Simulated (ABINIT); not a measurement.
# Phonon dispersion of Na

Na in the cubic space group Im3̄m, a = 4.206 Å. The phonons were computed with PBE in ABINIT by linear response on a 4 × 4 × 4 mesh of wavevectors (a plane-wave cutoff of 1034 eV and 12 × 12 × 12 k-points), at the computed lattice constants. The density of states is smoothed a little.

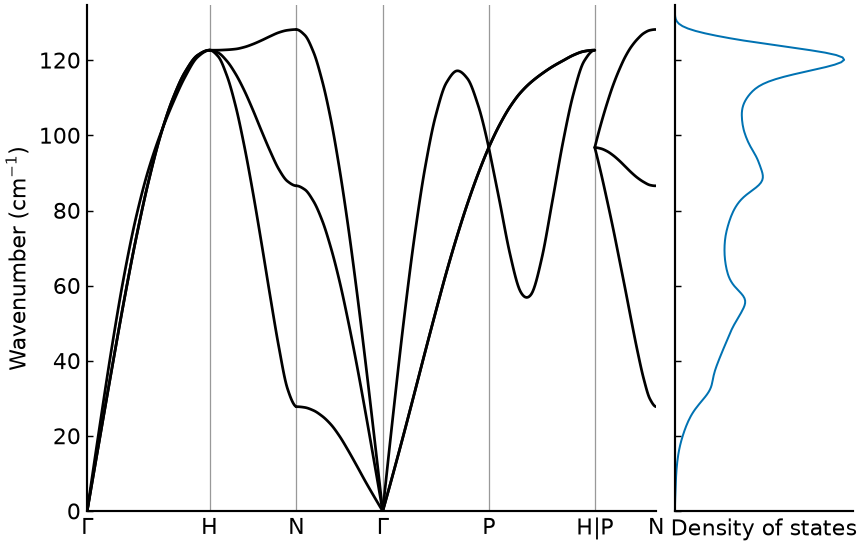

There is one atom in the primitive cell, so all three branches are acoustic. The top of the dispersion is 128 cm⁻¹, reached at N. Half of the modes lie below 89.0 cm⁻¹, and the density of states is highest near 120 cm⁻¹. The slopes of the acoustic branches next to Γ give speeds of sound towards H of 2.4 km/s for the two transverse waves and 2.8 km/s for the longitudinal one. With these modes the heat capacity at 300 K is 98 % of the Dulong–Petit value.

| point | frequencies (cm⁻¹) |
| --- | --- |
| Γ | 0.0 (3×) |
| H | 123 (3×) |
| N | 27.8, 86.6, 128 |
| P | 96.8 (3×) |

Wall times in the study that this comes from, which may hold more runs than are used here (ABINIT, PBE, Na, 1 atom, k-mesh 12×12×12, cutoff 38 Ha), on shared hosts:

| run | q-mesh | hardware | wall time |
| --- | --- | --- | --- |
| single point | – | 8 MPI ranks of Arm Neoverse V1 | 9.4 s |
| phonons by linear response | 4×4×4 | 8 MPI ranks of Arm Neoverse V1 | 23 min |
| phonon dispersion | 4×4×4 | 1 thread of Arm Neoverse V1 | 0.53 s |

Each time is that of one step. Some steps read the files of earlier runs, which need not all be listed here.
